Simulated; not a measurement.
# GeNO (quartet): SPW92, PBE, r2SCAN, PBE0, B3LYP over vertical spin and charge gaps and displaced geometries, cc-pVDZ

Aim: run GeNO (quartet) with these functionals over vertical spin and charge gaps and displaced geometries, and hold them against the top wave-function level at the same points.

Method: cc-pVDZ, all electrons in the functionals; program: unnamed code, Gaussian basis.

To be run: SPW92, PBE, r2SCAN, PBE0, B3LYP, at charge 0, quartet; charge 0, doublet; charge 0, sextet; charge 1, triplet; charge 1, quintet; displaced geometry v1; displaced geometry v2 (not every functional at every point).

31 further runs of the same task are left out: 1 for a known fault of the program, 19 that didn't finish, 11 set aside as unsound or not needed.

## (1) What is computed

The geometry is a PBE0/def2-TZVP stationary point (not a proven minimum). No spin-orbit coupling is included. The filled d shell of Ge may be among the frozen orbitals whatever the setting's name suggests; the logs give the count.

3 atoms, charge 0, spin multiplicity 4.

Atoms are counted from 1 here; the program's logs count them from 0.

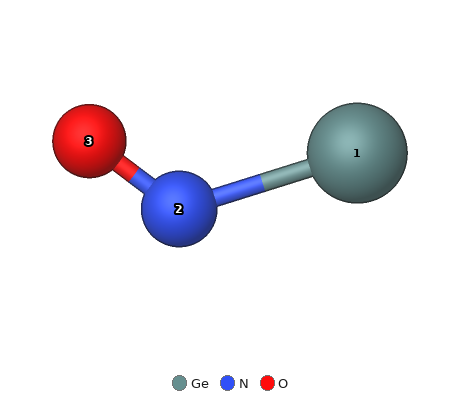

The structure; germanium teal, nitrogen blue, oxygen red; atoms are numbered from 1 in the order of the file.

No dispersion term is added. B3LYP takes the VWN-RPA correlation.

The geometry shown and the zero of energy belong to the point charge 0, quartet. The yardstick, RCCSDT(Q), and other wave-function levels (R restricted, U unrestricted, valence and pair active spaces) come from earlier runs.

## (2) SPW92, charge 0, quartet

Contents of in.yaml:

```yaml
crystal:
  periodic: [false, false, false]
  atoms:
    - {symbol: Ge, position_ang: [0.000000, -0.030940, 0.697355]}
    - {symbol: N, position_ang: [0.000000, 0.477061, -1.200315]}
    - {symbol: O, position_ang: [0.000000, -0.277170, -2.115293]}
basis:
  gaussian: {orbitals: cc-pVDZ}
magnetization: {spin_polarized: true, initial_magnetization: 3}
hamiltonian: {xc: {name: SPW92}}
```

The run is started by

```sh
$ dft run in.yaml --threads 1 --pin off --events-out ev --progress --plain --max-ram 2393MiB
```

What it wrote, cut to the lines that bear on the results:

```text
Functional definition: SPW92
  name "SPW92"
  cite "Dirac, Proc. Camb. Phil. Soc. 26, 376 (1930) doi:10.1017/S0305004100016108"
  cite "Slater, Phys. Rev. 81, 385 (1951) doi:10.1103/PhysRev.81.385"
  cite "Perdew & Wang, Phys. Rev. B 45, 13244 (1992) doi:10.1103/PhysRevB.45.13244"
[...]
708 factors; their error is unknown
[...]
mean field -59938.83329132 eV, -2202.7114954555 hartree, gradient 1.3e-5 eV, S^2 3.751715; 3 other end points of the search recorded, 0 dependent functions left out
reference -59938.83331174 eV, -2202.7114962060 hartree; 25, 22 occupied and 30, 33 virtual orbitals, 708 factors
Total energy: -59938.83331174 eV, -2202.7114962060 hartree
```

Wall time 5.5 s (1 thread of Intel Xeon at 2.50GHz, shared host).

From the report: ⟨S²⟩ of the determinant 3.752 (pure quartet: 3.75).

## (3) SPW92, charge 1, quintet

Changes to in.yaml since step 2:

```diff
@@ -8,3 +8,4 @@
   gaussian: {orbitals: cc-pVDZ}
-magnetization: {spin_polarized: true, initial_magnetization: 3}
+total_charge: 1
+magnetization: {spin_polarized: true, initial_magnetization: 4}
 hamiltonian: {xc: {name: SPW92}}
```

The command is unchanged.

What it wrote, cut to the lines that bear on the results:

```text
Functional definition: SPW92
  name "SPW92"
  cite "Dirac, Proc. Camb. Phil. Soc. 26, 376 (1930) doi:10.1017/S0305004100016108"
  cite "Slater, Phys. Rev. 81, 385 (1951) doi:10.1103/PhysRev.81.385"
  cite "Perdew & Wang, Phys. Rev. B 45, 13244 (1992) doi:10.1103/PhysRevB.45.13244"
[...]
708 factors; their error is unknown
[...]
mean field -59926.18272595 eV, -2202.2465957529 hartree, gradient 3.8e-5 eV, S^2 6.002101; 5 other end points of the search recorded, 0 dependent functions left out
reference -59926.18274748 eV, -2202.2465965441 hartree; 25, 21 occupied and 30, 34 virtual orbitals, 708 factors
Total energy: -59926.18274748 eV, -2202.2465965441 hartree
```

Run time: 6 s. Hardware: 1 thread of Intel Xeon at 2.50GHz, shared host.

From the report: ⟨S²⟩ of the determinant 6.002 (pure quintet: 6.00).

From charge 0, quartet: +12650.6 meV.

## (4) PBE, charge 0, quartet

Changes to in.yaml since step 3:

```diff
@@ -8,4 +8,4 @@
   gaussian: {orbitals: cc-pVDZ}
-total_charge: 1
-magnetization: {spin_polarized: true, initial_magnetization: 4}
-hamiltonian: {xc: {name: SPW92}}
+magnetization: {spin_polarized: true, initial_magnetization: 3}
+hamiltonian: {xc: {name: PBE}}
+output: {orbitals: {seedname: orbitals}}
```

Launched as before.

What it wrote, cut to the lines that bear on the results:

```text
Functional definition: PBE
  name "PBE"
  cite "Perdew, Burke & Ernzerhof, Phys. Rev. Lett. 77, 3865 (1996) doi:10.1103/PhysRevLett.77.3865"
  parent pbe
[...]
708 factors; their error is unknown
[...]
mean field -60039.26864545 eV, -2206.4024266423 hartree, gradient 1.5e-5 eV, S^2 3.752849; 3 other end points of the search recorded, 0 dependent functions left out
reference -60039.26867051 eV, -2206.4024275633 hartree; 25, 22 occupied and 30, 33 virtual orbitals, 708 factors
Total energy: -60039.26867051 eV, -2206.4024275633 hartree
```

It took 7 s on 1 thread of Intel Xeon at 2.50GHz, shared host.

From the report: ⟨S²⟩ of the determinant 3.753 (pure quartet: 3.75).

## (5) PBE, charge 0, doublet

Changes to in.yaml since step 4:

```diff
@@ -8,3 +8,3 @@
   gaussian: {orbitals: cc-pVDZ}
-magnetization: {spin_polarized: true, initial_magnetization: 3}
+magnetization: {spin_polarized: true, initial_magnetization: 1}
 hamiltonian: {xc: {name: PBE}}
```

Launched as before.

What it wrote, cut to the lines that bear on the results:

```text
Functional definition: PBE
  name "PBE"
  cite "Perdew, Burke & Ernzerhof, Phys. Rev. Lett. 77, 3865 (1996) doi:10.1103/PhysRevLett.77.3865"
  parent pbe
[...]
708 factors; their error is unknown
[...]
mean field -60039.43693397 eV, -2206.4086111316 hartree, gradient 8.1e-6 eV, S^2 0.945538; 19 other end points of the search recorded, 0 dependent functions left out
reference -60039.43695729 eV, -2206.4086119884 hartree; 24, 23 occupied and 31, 32 virtual orbitals, 708 factors
Total energy: -60039.43695729 eV, -2206.4086119884 hartree
```

Wall time 31 s (1 thread of Intel Xeon at 2.50GHz, shared host).

From the report: ⟨S²⟩ of the determinant 0.946 (pure doublet: 0.75).

From charge 0, quartet: -168.3 meV.

## (6) PBE, charge 0, sextet

Changes to in.yaml since step 5:

```diff
@@ -8,3 +8,3 @@
   gaussian: {orbitals: cc-pVDZ}
-magnetization: {spin_polarized: true, initial_magnetization: 1}
+magnetization: {spin_polarized: true, initial_magnetization: 5}
 hamiltonian: {xc: {name: PBE}}
```

Launched as before.

What it wrote, cut to the lines that bear on the results:

```text
Functional definition: PBE
  name "PBE"
  cite "Perdew, Burke & Ernzerhof, Phys. Rev. Lett. 77, 3865 (1996) doi:10.1103/PhysRevLett.77.3865"
  parent pbe
[...]
708 factors; their error is unknown
[...]
mean field -60034.15369115 eV, -2206.2144555389 hartree, gradient 2.4e-5 eV, S^2 8.753539; 4 other end points of the search recorded, 0 dependent functions left out
reference -60034.15371774 eV, -2206.2144565159 hartree; 26, 21 occupied and 29, 34 virtual orbitals, 708 factors
Total energy: -60034.15371774 eV, -2206.2144565159 hartree
```

Wall time 9.5 s (1 thread of Intel Xeon at 2.50GHz, shared host).

From the report: ⟨S²⟩ of the determinant 8.754 (pure sextet: 8.75).

From charge 0, quartet: +5115.0 meV.

## (7) PBE, charge 1, triplet

Changes to in.yaml since step 6:

```diff
@@ -8,3 +8,4 @@
   gaussian: {orbitals: cc-pVDZ}
-magnetization: {spin_polarized: true, initial_magnetization: 5}
+total_charge: 1
+magnetization: {spin_polarized: true, initial_magnetization: 2}
 hamiltonian: {xc: {name: PBE}}
```

Launched as before.

What it wrote, cut to the lines that bear on the results:

```text
Functional definition: PBE
  name "PBE"
  cite "Perdew, Burke & Ernzerhof, Phys. Rev. Lett. 77, 3865 (1996) doi:10.1103/PhysRevLett.77.3865"
  parent pbe
[...]
708 factors; their error is unknown
[...]
mean field -60031.81039807 eV, -2206.1283411065 hartree, gradient 1.5e-5 eV, S^2 2.003877; 4 other end points of the search recorded, 0 dependent functions left out
reference -60031.81042498 eV, -2206.1283420955 hartree; 24, 22 occupied and 31, 33 virtual orbitals, 708 factors
Total energy: -60031.81042498 eV, -2206.1283420955 hartree
```

Wall time 7.5 s (1 thread of Intel Xeon at 2.50GHz, shared host).

From the report: ⟨S²⟩ of the determinant 2.004 (pure triplet: 2.00).

From charge 0, quartet: +7458.2 meV.

## (8) PBE, charge 1, quintet

Changes to in.yaml since step 7:

```diff
@@ -9,3 +9,3 @@
 total_charge: 1
-magnetization: {spin_polarized: true, initial_magnetization: 2}
+magnetization: {spin_polarized: true, initial_magnetization: 4}
 hamiltonian: {xc: {name: PBE}}
```

Same command.

What it wrote, cut to the lines that bear on the results:

```text
Functional definition: PBE
  name "PBE"
  cite "Perdew, Burke & Ernzerhof, Phys. Rev. Lett. 77, 3865 (1996) doi:10.1103/PhysRevLett.77.3865"
  parent pbe
[...]
708 factors; their error is unknown
[...]
mean field -60026.95204352 eV, -2205.9497998700 hartree, gradient 2.1e-5 eV, S^2 6.002601; 5 other end points of the search recorded, 0 dependent functions left out
reference -60026.95207069 eV, -2205.9498008683 hartree; 25, 21 occupied and 30, 34 virtual orbitals, 708 factors
Total energy: -60026.95207069 eV, -2205.9498008683 hartree
```

Run time: 12 s. Hardware: 1 thread of Intel Xeon at 2.50GHz, shared host.

From the report: ⟨S²⟩ of the determinant 6.003 (pure quintet: 6.00).

From charge 0, quartet: +12316.6 meV.

## (9) PBE, displaced geometry v1

Contents of in.yaml:

```yaml
crystal:
  periodic: [false, false, false]
  atoms:
    - {symbol: Ge, position_ang: [-0.007233, -0.035466, 0.707257]}
    - {symbol: N, position_ang: [-0.008066, 0.456393, -1.201566]}
    - {symbol: O, position_ang: [0.039898, -0.238528, -2.159157]}
basis:
  gaussian: {orbitals: cc-pVDZ}
magnetization: {spin_polarized: true, initial_magnetization: 3}
hamiltonian: {xc: {name: PBE}}
output: {orbitals: {seedname: orbitals}}
```

Launched as before.

What it wrote, cut to the lines that bear on the results:

```text
Functional definition: PBE
  name "PBE"
  cite "Perdew, Burke & Ernzerhof, Phys. Rev. Lett. 77, 3865 (1996) doi:10.1103/PhysRevLett.77.3865"
  parent pbe
[...]
708 factors; their error is unknown
[...]
mean field -60039.26208972 eV, -2206.4021857236 hartree, gradient 1.5e-5 eV, S^2 3.752872; 3 other end points of the search recorded, 0 dependent functions left out
reference -60039.26211488 eV, -2206.4021866485 hartree; 25, 22 occupied and 30, 33 virtual orbitals, 708 factors
Total energy: -60039.26211488 eV, -2206.4021866485 hartree
```

Wall time 6.5 s (1 thread of Intel Xeon at 2.50GHz, shared host).

From the report: ⟨S²⟩ of the determinant 3.753 (pure quartet: 3.75).

From charge 0, quartet: +6.6 meV.

## (10) PBE, displaced geometry v2

Contents of in.yaml:

```yaml
crystal:
  periodic: [false, false, false]
  atoms:
    - {symbol: Ge, position_ang: [0.036254, -0.028334, 0.695241]}
    - {symbol: N, position_ang: [-0.128620, 0.488041, -1.190835]}
    - {symbol: O, position_ang: [-0.052000, -0.298614, -2.113994]}
basis:
  gaussian: {orbitals: cc-pVDZ}
magnetization: {spin_polarized: true, initial_magnetization: 3}
hamiltonian: {xc: {name: PBE}}
output: {orbitals: {seedname: orbitals}}
```

The command is unchanged.

What it wrote, cut to the lines that bear on the results:

```text
Functional definition: PBE
  name "PBE"
  cite "Perdew, Burke & Ernzerhof, Phys. Rev. Lett. 77, 3865 (1996) doi:10.1103/PhysRevLett.77.3865"
  parent pbe
[...]
708 factors; their error is unknown
[...]
mean field -60039.27712963 eV, -2206.4027384301 hartree, gradient 1.4e-5 eV, S^2 3.752962; 3 other end points of the search recorded, 0 dependent functions left out
reference -60039.27715460 eV, -2206.4027393479 hartree; 25, 22 occupied and 30, 33 virtual orbitals, 708 factors
Total energy: -60039.27715460 eV, -2206.4027393479 hartree
```

It took 8 s on 1 thread of Intel Xeon at 2.50GHz, shared host.

From the report: ⟨S²⟩ of the determinant 3.753 (pure quartet: 3.75).

From charge 0, quartet: -8.5 meV.

## (11) r2SCAN, charge 0, quartet

Contents of in.yaml:

```yaml
crystal:
  periodic: [false, false, false]
  atoms:
    - {symbol: Ge, position_ang: [0.000000, -0.030940, 0.697355]}
    - {symbol: N, position_ang: [0.000000, 0.477061, -1.200315]}
    - {symbol: O, position_ang: [0.000000, -0.277170, -2.115293]}
basis:
  gaussian: {orbitals: cc-pVDZ}
magnetization: {spin_polarized: true, initial_magnetization: 3}
hamiltonian: {xc: {name: r2SCAN}}
output: {forces: true}
```

Same command.

What it wrote:

```text
Functional definition: r2SCAN
  name "r2SCAN"
  cite "Furness, Kaplan, Ning, Perdew & Sun, J. Phys. Chem. Lett. 11, 8208 (2020) doi:10.1021/acs.jpclett.0c02405"
  cite "Furness, Kaplan, Ning, Perdew & Sun, J. Phys. Chem. Lett. 11, 9248 (2020) doi:10.1021/acs.jpclett.0c03077"
  parent r2scan
  parameter k0 = 0.174
  parameter k1 = 0.065
  parameter a1 = 4.9479
  exchange = r2scan_x(k0 = k0, k1 = k1, a1 = a1)
  correlation = r2scan_c
708 factors; their error is unknown
mean field evaluation 1: about -60046.9697 eV, gradient 2.1e1 eV
mean field evaluation 2: about -60031.7697 eV, gradient 5.3e1 eV
mean field evaluation 4: about -60048.8940 eV, gradient 9.8e0 eV
mean field evaluation 8: about -60049.2159 eV, gradient 9.2e-2 eV
mean field evaluation 16: about -60047.8789 eV, gradient 7.5e0 eV
mean field evaluation 32: about -60049.2160 eV, gradient 8.6e-5 eV
mean field -60049.21598618 eV, -2206.7679846716 hartree, gradient 8.6e-5 eV, S^2 3.758049; 3 other end points of the search recorded, 0 dependent functions left out
the calculation of the forces begins
reference -60049.21599420 eV, -2206.7679849665 hartree; 25, 22 occupied and 30, 33 virtual orbitals, 708 factors
Total energy: -60049.21599420 eV, -2206.7679849665 hartree
Atom 0 at     0.000000    -0.030940     0.697355 Å, force     0.000000    -0.137422     0.430799 eV/Å
Atom 1 at     0.000000     0.477061    -1.200315 Å, force     0.000000     0.689946     0.183885 eV/Å
Atom 2 at     0.000000    -0.277170    -2.115293 Å, force    -0.000000    -0.552524    -0.614684 eV/Å
Dipole moment:     0.000000     0.002286     0.141078 e Å
```

It took 16 s on 1 thread of Intel Xeon at 2.50GHz, shared host.

From the report: ⟨S²⟩ of the determinant 3.758 (pure quartet: 3.75).

## (12) r2SCAN, charge 0, doublet

Changes to in.yaml since step 11:

```diff
@@ -8,3 +8,3 @@
   gaussian: {orbitals: cc-pVDZ}
-magnetization: {spin_polarized: true, initial_magnetization: 3}
+magnetization: {spin_polarized: true, initial_magnetization: 1}
 hamiltonian: {xc: {name: r2SCAN}}
```

Launched as before.

What it wrote:

```text
Functional definition: r2SCAN
  name "r2SCAN"
  cite "Furness, Kaplan, Ning, Perdew & Sun, J. Phys. Chem. Lett. 11, 8208 (2020) doi:10.1021/acs.jpclett.0c02405"
  cite "Furness, Kaplan, Ning, Perdew & Sun, J. Phys. Chem. Lett. 11, 9248 (2020) doi:10.1021/acs.jpclett.0c03077"
  parent r2scan
  parameter k0 = 0.174
  parameter k1 = 0.065
  parameter a1 = 4.9479
  exchange = r2scan_x(k0 = k0, k1 = k1, a1 = a1)
  correlation = r2scan_c
708 factors; their error is unknown
mean field evaluation 1: about -60039.4734 eV, gradient 3.9e1 eV
mean field evaluation 2: about -59907.4898 eV, gradient 1.4e2 eV
mean field evaluation 4: about -60045.8446 eV, gradient 2.3e1 eV
mean field evaluation 8: about -60049.0502 eV, gradient 3.6e0 eV
mean field evaluation 16: about -60049.1257 eV, gradient 1.5e-2 eV
mean field evaluation 32: about -60049.1257 eV, gradient 1.0e-5 eV
mean field evaluation 64: about -60047.2021 eV, gradient 1.0e1 eV
mean field evaluation 96: about -60049.2110 eV, gradient 3.2e-3 eV
mean field evaluation 128: about -60049.1257 eV, gradient 1.1e-2 eV
mean field evaluation 160: about -60049.2096 eV, gradient 3.6e-1 eV
mean field evaluation 192: about -60048.2128 eV, gradient 3.1e0 eV
mean field -60049.27139596 eV, -2206.7700209433 hartree, gradient 5.2e-6 eV, S^2 1.297792; 15 other end points of the search recorded, 0 dependent functions left out
the calculation of the forces begins
reference -60049.27140363 eV, -2206.7700212254 hartree; 24, 23 occupied and 31, 32 virtual orbitals, 708 factors
Total energy: -60049.27140363 eV, -2206.7700212254 hartree
Atom 0 at     0.000000    -0.030940     0.697355 Å, force    -0.000000     0.673667    -0.687764 eV/Å
Atom 1 at     0.000000     0.477061    -1.200315 Å, force     0.000001    -0.282366     2.394196 eV/Å
Atom 2 at     0.000000    -0.277170    -2.115293 Å, force    -0.000001    -0.391301    -1.706432 eV/Å
Dipole moment:     0.022059    -0.058494     0.287530 e Å
```

It took 63 s on 1 thread of Intel Xeon at 2.50GHz, shared host.

From the report: ⟨S²⟩ of the determinant 1.298 (pure doublet: 0.75). The determinant is far from a pure spin state, so its energy mixes those of several spin states (harmless only where they are near-degenerate, as at dissociation).

From charge 0, quartet: -55.4 meV.

## (13) r2SCAN, charge 0, sextet

Changes to in.yaml since step 12:

```diff
@@ -8,3 +8,3 @@
   gaussian: {orbitals: cc-pVDZ}
-magnetization: {spin_polarized: true, initial_magnetization: 1}
+magnetization: {spin_polarized: true, initial_magnetization: 5}
 hamiltonian: {xc: {name: r2SCAN}}
```

The command is unchanged.

What it wrote:

```text
Functional definition: r2SCAN
  name "r2SCAN"
  cite "Furness, Kaplan, Ning, Perdew & Sun, J. Phys. Chem. Lett. 11, 8208 (2020) doi:10.1021/acs.jpclett.0c02405"
  cite "Furness, Kaplan, Ning, Perdew & Sun, J. Phys. Chem. Lett. 11, 9248 (2020) doi:10.1021/acs.jpclett.0c03077"
  parent r2scan
  parameter k0 = 0.174
  parameter k1 = 0.065
  parameter a1 = 4.9479
  exchange = r2scan_x(k0 = k0, k1 = k1, a1 = a1)
  correlation = r2scan_c
708 factors; their error is unknown
mean field evaluation 1: about -60042.6782 eV, gradient 2.0e1 eV
mean field evaluation 2: about -60027.8649 eV, gradient 4.7e1 eV
mean field evaluation 4: about -60044.3125 eV, gradient 8.5e0 eV
mean field evaluation 8: about -60044.6066 eV, gradient 1.1e-1 eV
mean field evaluation 16: about -60044.5842 eV, gradient 3.3e-5 eV
mean field -60044.58418579 eV, -2206.5977691467 hartree, gradient 3.3e-5 eV, S^2 8.759256; 0 other end points of the search recorded, 0 dependent functions left out
the calculation of the forces begins
reference -60044.58419423 eV, -2206.5977694569 hartree; 26, 21 occupied and 29, 34 virtual orbitals, 708 factors
Total energy: -60044.58419423 eV, -2206.5977694569 hartree
Atom 0 at     0.000000    -0.030940     0.697355 Å, force    -0.000000    -0.017737    -0.463938 eV/Å
Atom 1 at     0.000000     0.477061    -1.200315 Å, force    -0.000000     2.786801     3.466062 eV/Å
Atom 2 at     0.000000    -0.277170    -2.115293 Å, force     0.000000    -2.769064    -3.002124 eV/Å
Dipole moment:     0.000000    -0.038808     0.415698 e Å
```

It took 9 s on 1 thread of Intel Xeon at 2.50GHz, shared host.

From the report: ⟨S²⟩ of the determinant 8.759 (pure sextet: 8.75).

From charge 0, quartet: +4631.8 meV.

## (14) r2SCAN, charge 1, triplet

Changes to in.yaml since step 13:

```diff
@@ -8,4 +8,4 @@
   gaussian: {orbitals: cc-pVDZ}
-magnetization: {spin_polarized: true, initial_magnetization: 5}
+total_charge: 1
+magnetization: {spin_polarized: true, initial_magnetization: 2}
 hamiltonian: {xc: {name: r2SCAN}}
-output: {forces: true}
```

Launched as before.

What it wrote, cut to the lines that bear on the results:

```text
Functional definition: r2SCAN
  name "r2SCAN"
  cite "Furness, Kaplan, Ning, Perdew & Sun, J. Phys. Chem. Lett. 11, 8208 (2020) doi:10.1021/acs.jpclett.0c02405"
  cite "Furness, Kaplan, Ning, Perdew & Sun, J. Phys. Chem. Lett. 11, 9248 (2020) doi:10.1021/acs.jpclett.0c03077"
  parent r2scan
[...]
708 factors; their error is unknown
[...]
mean field -60041.50498544 eV, -2206.4846106211 hartree, gradient 3.1e-5 eV, S^2 2.011781; 4 other end points of the search recorded, 0 dependent functions left out
reference -60041.50499381 eV, -2206.4846109287 hartree; 24, 22 occupied and 31, 33 virtual orbitals, 708 factors
Total energy: -60041.50499381 eV, -2206.4846109287 hartree
```

Wall time 14 s (1 thread of Intel Xeon at 2.50GHz, shared host).

From the report: ⟨S²⟩ of the determinant 2.012 (pure triplet: 2.00).

From charge 0, quartet: +7711.0 meV.

## (15) r2SCAN, charge 1, quintet

Changes to in.yaml since step 14:

```diff
@@ -9,3 +9,3 @@
 total_charge: 1
-magnetization: {spin_polarized: true, initial_magnetization: 2}
+magnetization: {spin_polarized: true, initial_magnetization: 4}
 hamiltonian: {xc: {name: r2SCAN}}
```

Same command.

What it wrote, cut to the lines that bear on the results:

```text
Functional definition: r2SCAN
  name "r2SCAN"
  cite "Furness, Kaplan, Ning, Perdew & Sun, J. Phys. Chem. Lett. 11, 8208 (2020) doi:10.1021/acs.jpclett.0c02405"
  cite "Furness, Kaplan, Ning, Perdew & Sun, J. Phys. Chem. Lett. 11, 9248 (2020) doi:10.1021/acs.jpclett.0c03077"
  parent r2scan
[...]
708 factors; their error is unknown
[...]
mean field -60037.04179804 eV, -2206.3205915093 hartree, gradient 7.3e-5 eV, S^2 6.007010; 3 other end points of the search recorded, 0 dependent functions left out
reference -60037.04180672 eV, -2206.3205918285 hartree; 25, 21 occupied and 30, 34 virtual orbitals, 708 factors
Total energy: -60037.04180672 eV, -2206.3205918285 hartree
```

It took 16 s on 1 thread of Intel Xeon at 2.50GHz, shared host.

From the report: ⟨S²⟩ of the determinant 6.007 (pure quintet: 6.00).

From charge 0, quartet: +12174.2 meV.

(Continued in part 2 of 3.)
